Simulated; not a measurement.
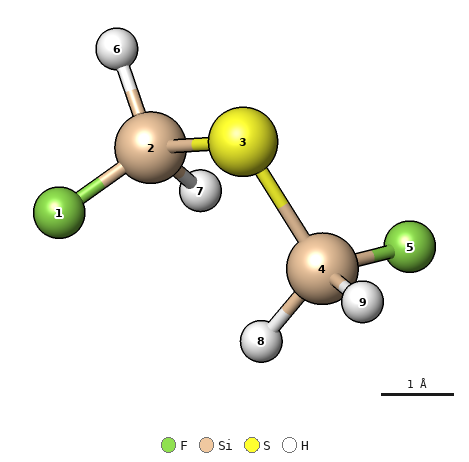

*The structure as given in the input (ball-and-stick view, seen at a tilt; atoms are numbered from 1 in the order of the input).*

## Molecular dynamics of Si2H4SF2 (part 1 of 2)

Si2H4SF2, SMILES F[SiH2]S[SiH2]F, computed with RKS revPBE/6-31G*.

The geometry comes from this level: PBE0-D4/def2-TZVP. Figures and captions count atoms from 1; the log counts them from 0 in places.

## Log
```
Functional definition: revPBE
  name "revPBE"
  cite "Zhang & Yang, Phys. Rev. Lett. 80, 890 (1998) doi:10.1103/PhysRevLett.80.890"
  cite "Perdew, Burke & Ernzerhof, Phys. Rev. Lett. 77, 3865 (1996) doi:10.1103/PhysRevLett.77.3865"
  parameter kappa = 1.245
  parameter beta = 0.06672455060314922
  exchange = pbe_x(kappa = kappa, mu = beta*pi^2/3)
  correlation = pbe_c(beta = beta)
1054 factors; their error is unknown
mean field evaluation 1: about -32082.2485 eV, gradient 4.1e1 eV
mean field evaluation 2: about -32075.7619 eV, gradient 7.9e1 eV
mean field evaluation 4: about -32084.9800 eV, gradient 2.9e0 eV
mean field evaluation 8: about -32085.0048 eV, gradient 3.3e-2 eV
mean field evaluation 16: about -32084.9130 eV, gradient 2.0e-5 eV
mean field -32084.91297056 eV, -1179.0988037329 hartree, gradient 2.0e-5 eV, S^2 0.000000; 0 other end points of the search recorded, 0 dependent functions left out
the calculation of the forces begins
reference -32084.91302279 eV, -1179.0988056525 hartree; 33, 33 occupied and 62, 62 virtual orbitals, 1054 factors
md step     0: t =     0.00 fs  T =   700.0 K  F+E_penalty+E_count = -32084.91297056 eV  E_kin = 0.633374 eV  conserved = -32084.27959656 eV  (27 SCF iters)
these checks for a lower state are left out or cut short: starts, cluster_reference, orbital_swaps, neighbouring_geometries, increment
1054 factors; their error is unknown
mean field -32084.87495038 eV, -1179.0974065171 hartree, gradient 8.0e-6 eV, S^2 0.000000; 0 other end points of the search recorded, 0 dependent functions left out
the calculation of the forces begins
reference -32084.87500271 eV, -1179.0974084402 hartree; 33, 33 occupied and 62, 62 virtual orbitals, 1054 factors
md step     1: t =     2.00 fs  T =   666.5 K  F+E_penalty+E_count = -32084.87495038 eV  E_kin = 0.603088 eV  conserved = -32084.27186523 eV  (28 SCF iters)
[... from here on the SCF iterations and repeated set-up lines of each step are left out, up to the last step ...]
md step     2: t =     4.00 fs  T =   621.5 K  F+E_penalty+E_count = -32084.83493663 eV  E_kin = 0.562340 eV  conserved = -32084.27262476 eV  (29 SCF iters)
md step     3: t =     6.00 fs  T =   566.9 K  F+E_penalty+E_count = -32084.78907596 eV  E_kin = 0.512971 eV  conserved = -32084.27620563 eV  (29 SCF iters)
md step     4: t =     8.00 fs  T =   464.5 K  F+E_penalty+E_count = -32084.69085632 eV  E_kin = 0.420297 eV  conserved = -32084.27079514 eV  (29 SCF iters)
md step     5: t =    10.00 fs  T =   378.6 K  F+E_penalty+E_count = -32084.60959272 eV  E_kin = 0.342561 eV  conserved = -32084.26747935 eV  (29 SCF iters)
md step     6: t =    12.00 fs  T =   359.1 K  F+E_penalty+E_count = -32084.59473212 eV  E_kin = 0.324905 eV  conserved = -32084.27058105 eV  (29 SCF iters)
md step     7: t =    14.00 fs  T =   360.9 K  F+E_penalty+E_count = -32084.60065396 eV  E_kin = 0.326539 eV  conserved = -32084.27529689 eV  (29 SCF iters)
md step     8: t =    16.00 fs  T =   329.5 K  F+E_penalty+E_count = -32084.56754700 eV  E_kin = 0.298168 eV  conserved = -32084.27109205 eV  (29 SCF iters)
md step     9: t =    18.00 fs  T =   314.5 K  F+E_penalty+E_count = -32084.55158155 eV  E_kin = 0.284524 eV  conserved = -32084.26939180 eV  (29 SCF iters)
md step    10: t =    20.00 fs  T =   330.9 K  F+E_penalty+E_count = -32084.57211896 eV  E_kin = 0.299370 eV  conserved = -32084.27583763 eV  (28 SCF iters)
md step    11: t =    22.00 fs  T =   309.1 K  F+E_penalty+E_count = -32084.54885682 eV  E_kin = 0.279662 eV  conserved = -32084.27315605 eV  (29 SCF iters)
md step    12: t =    24.00 fs  T =   270.9 K  F+E_penalty+E_count = -32084.50945640 eV  E_kin = 0.245105 eV  conserved = -32084.26922333 eV  (28 SCF iters)
md step    13: t =    26.00 fs  T =   271.1 K  F+E_penalty+E_count = -32084.51002748 eV  E_kin = 0.245291 eV  conserved = -32084.27058528 eV  (28 SCF iters)
md step    14: t =    28.00 fs  T =   292.2 K  F+E_penalty+E_count = -32084.53195665 eV  E_kin = 0.264383 eV  conserved = -32084.27456820 eV  (28 SCF iters)
md step    15: t =    30.00 fs  T =   285.5 K  F+E_penalty+E_count = -32084.52283366 eV  E_kin = 0.258345 eV  conserved = -32084.27278706 eV  (27 SCF iters)
md step    16: t =    32.00 fs  T =   282.7 K  F+E_penalty+E_count = -32084.51394167 eV  E_kin = 0.255756 eV  conserved = -32084.26789468 eV  (28 SCF iters)
md step    17: t =    34.00 fs  T =   331.1 K  F+E_penalty+E_count = -32084.56251680 eV  E_kin = 0.299620 eV  conserved = -32084.27427235 eV  (27 SCF iters)
md step    18: t =    36.00 fs  T =   364.7 K  F+E_penalty+E_count = -32084.59121708 eV  E_kin = 0.329949 eV  conserved = -32084.27467811 eV  (27 SCF iters)
md step    19: t =    38.00 fs  T =   367.8 K  F+E_penalty+E_count = -32084.58692251 eV  E_kin = 0.332752 eV  conserved = -32084.26986180 eV  (26 SCF iters)
md step    20: t =    40.00 fs  T =   399.3 K  F+E_penalty+E_count = -32084.61339283 eV  E_kin = 0.361257 eV  conserved = -32084.27036509 eV  (27 SCF iters)
md step    21: t =    42.00 fs  T =   452.6 K  F+E_penalty+E_count = -32084.66344636 eV  E_kin = 0.409543 eV  conserved = -32084.27510135 eV  (27 SCF iters)
md step    22: t =    44.00 fs  T =   461.0 K  F+E_penalty+E_count = -32084.66841572 eV  E_kin = 0.417158 eV  conserved = -32084.27578151 eV  (28 SCF iters)
md step    23: t =    46.00 fs  T =   426.3 K  F+E_penalty+E_count = -32084.62649704 eV  E_kin = 0.385715 eV  conserved = -32084.26866847 eV  (27 SCF iters)
md step    24: t =    48.00 fs  T =   426.1 K  F+E_penalty+E_count = -32084.62665790 eV  E_kin = 0.385544 eV  conserved = -32084.27237453 eV  (29 SCF iters)
md step    25: t =    50.00 fs  T =   423.3 K  F+E_penalty+E_count = -32084.62423651 eV  E_kin = 0.382968 eV  conserved = -32084.27603585 eV  (29 SCF iters)
md step    26: t =    52.00 fs  T =   370.3 K  F+E_penalty+E_count = -32084.56676610 eV  E_kin = 0.335018 eV  conserved = -32084.26993056 eV  (29 SCF iters)
md step    27: t =    54.00 fs  T =   337.9 K  F+E_penalty+E_count = -32084.53161537 eV  E_kin = 0.305719 eV  conserved = -32084.26726913 eV  (28 SCF iters)
md step    28: t =    56.00 fs  T =   367.4 K  F+E_penalty+E_count = -32084.55861507 eV  E_kin = 0.332412 eV  conserved = -32084.27090786 eV  (29 SCF iters)
md step    29: t =    58.00 fs  T =   408.9 K  F+E_penalty+E_count = -32084.59545249 eV  E_kin = 0.369959 eV  conserved = -32084.27402475 eV  (27 SCF iters)
md step    30: t =    60.00 fs  T =   431.1 K  F+E_penalty+E_count = -32084.60540604 eV  E_kin = 0.390074 eV  conserved = -32084.26815981 eV  (27 SCF iters)
md step    31: t =    62.00 fs  T =   504.7 K  F+E_penalty+E_count = -32084.66706164 eV  E_kin = 0.456706 eV  conserved = -32084.26813156 eV  (28 SCF iters)
md step    32: t =    64.00 fs  T =   621.7 K  F+E_penalty+E_count = -32084.77544002 eV  E_kin = 0.562532 eV  conserved = -32084.27678794 eV  (28 SCF iters)
md step    33: t =    66.00 fs  T =   676.8 K  F+E_penalty+E_count = -32084.81559778 eV  E_kin = 0.612400 eV  conserved = -32084.27421498 eV  (29 SCF iters)
md step    34: t =    68.00 fs  T =   681.6 K  F+E_penalty+E_count = -32084.80876467 eV  E_kin = 0.616705 eV  conserved = -32084.27060830 eV  (28 SCF iters)
md step    35: t =    70.00 fs  T =   684.7 K  F+E_penalty+E_count = -32084.80585957 eV  E_kin = 0.619522 eV  conserved = -32084.27251632 eV  (28 SCF iters)
md step    36: t =    72.00 fs  T =   660.7 K  F+E_penalty+E_count = -32084.77983090 eV  E_kin = 0.597805 eV  conserved = -32084.27576993 eV  (29 SCF iters)
md step    37: t =    74.00 fs  T =   573.7 K  F+E_penalty+E_count = -32084.68924509 eV  E_kin = 0.519134 eV  conserved = -32084.27086170 eV  (29 SCF iters)
md step    38: t =    76.00 fs  T =   501.7 K  F+E_penalty+E_count = -32084.61083833 eV  E_kin = 0.453932 eV  conserved = -32084.26385717 eV  (28 SCF iters)
md step    39: t =    78.00 fs  T =   522.4 K  F+E_penalty+E_count = -32084.63154180 eV  E_kin = 0.472657 eV  conserved = -32084.27186351 eV  (27 SCF iters)
md step    40: t =    80.00 fs  T =   552.3 K  F+E_penalty+E_count = -32084.65322023 eV  E_kin = 0.499747 eV  conserved = -32084.27289901 eV  (28 SCF iters)
md step    41: t =    82.00 fs  T =   556.7 K  F+E_penalty+E_count = -32084.64636219 eV  E_kin = 0.503724 eV  conserved = -32084.26882610 eV  (29 SCF iters)
md step    42: t =    84.00 fs  T =   578.2 K  F+E_penalty+E_count = -32084.66025781 eV  E_kin = 0.523183 eV  conserved = -32084.27028401 eV  (28 SCF iters)
md step    43: t =    86.00 fs  T =   594.9 K  F+E_penalty+E_count = -32084.67251969 eV  E_kin = 0.538266 eV  conserved = -32084.27481113 eV  (28 SCF iters)
md step    44: t =    88.00 fs  T =   540.6 K  F+E_penalty+E_count = -32084.61581173 eV  E_kin = 0.489116 eV  conserved = -32084.27444301 eV  (27 SCF iters)
md step    45: t =    90.00 fs  T =   431.2 K  F+E_penalty+E_count = -32084.50245966 eV  E_kin = 0.390158 eV  conserved = -32084.26629212 eV  (29 SCF iters)
md step    46: t =    92.00 fs  T =   360.5 K  F+E_penalty+E_count = -32084.43639211 eV  E_kin = 0.326195 eV  conserved = -32084.26938177 eV  (28 SCF iters)
md step    47: t =    94.00 fs  T =   304.8 K  F+E_penalty+E_count = -32084.38404480 eV  E_kin = 0.275780 eV  conserved = -32084.27192974 eV  (29 SCF iters)
md step    48: t =    96.00 fs  T =   232.2 K  F+E_penalty+E_count = -32084.30817349 eV  E_kin = 0.210061 eV  conserved = -32084.26549764 eV  (29 SCF iters)
md step    49: t =    98.00 fs  T =   217.5 K  F+E_penalty+E_count = -32084.29026176 eV  E_kin = 0.196790 eV  conserved = -32084.26407497 eV  (29 SCF iters)
these checks for a lower state are left out or cut short: starts, cluster_reference, orbital_swaps, neighbouring_geometries, increment
1054 factors; their error is unknown
mean field -32084.35339708 eV, -1179.0782397870 hartree, gradient 2.5e-5 eV, S^2 0.000000; 0 other end points of the search recorded, 0 dependent functions left out
the calculation of the forces begins
reference -32084.35345009 eV, -1179.0782417351 hartree; 33, 33 occupied and 62, 62 virtual orbitals, 1054 factors
1054 factors; their error is unknown
mean field evaluation 416: about -32084.3534 eV, gradient 1.1e-1 eV
mean field -32084.35339708 eV, -1179.0782397870 hartree, gradient 2.5e-5 eV, S^2 0.000000; 1 other end points of the search recorded, 0 dependent functions left out
the calculation of the forces begins
reference -32084.35345009 eV, -1179.0782417351 hartree; 33, 33 occupied and 62, 62 virtual orbitals, 1054 factors
md step    50: t =   100.00 fs  T =   286.3 K  F+E_penalty+E_count = -32084.35339708 eV  E_kin = 0.259018 eV  conserved = -32084.26870022 eV  (28 SCF iters)
```

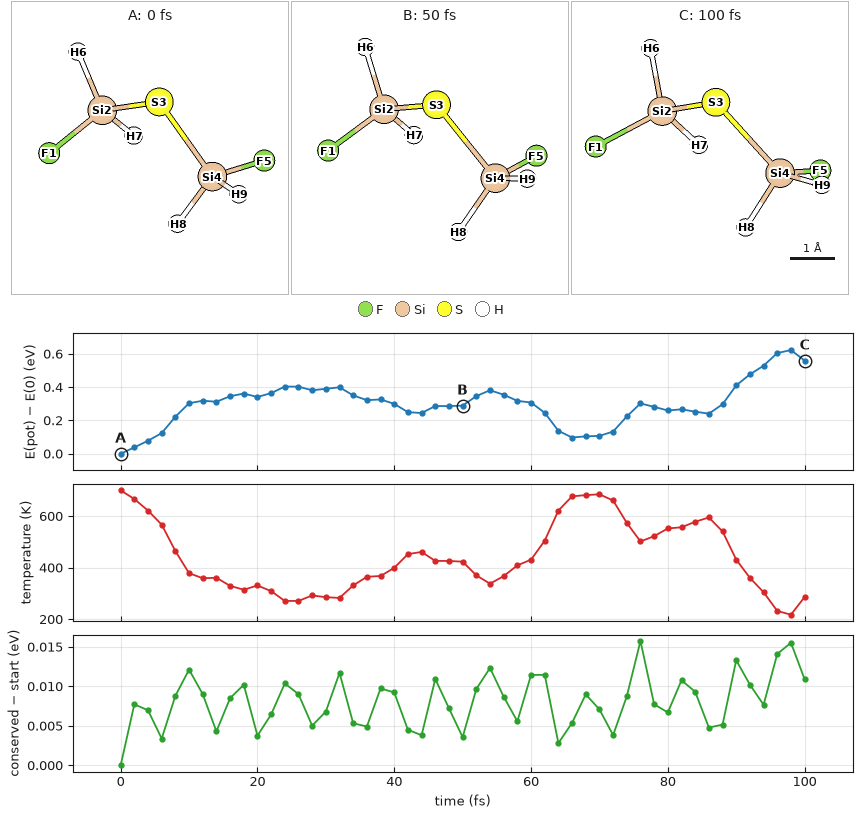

*Frames of the molecular dynamics (ball-and-stick, seen at a tilt) above the curves, on which the letters mark them.*

The trajectory kept here has 51 frames over 100 fs. The temperature starts at 700 K, ranges from 217 to 700 K and averages 478 K over the second half. The potential energy ends 0.560 eV above its first value. The conserved quantity stays within 0.016 eV. After an unweighted best fit of the last frame on the first, the root-mean-square displacement is 0.36 Å, and F1 has moved furthest (0.62 Å).

Cost: the run behind this (9 atoms in its input) took 50 s of wall time on 4 threads of Arm Neoverse V2. Launch command: `dft run in.yaml --threads 4 --pin off --events-out ev --progress --plain --max-ram 10444MiB`. The host was shared with other jobs. The program was a development build.
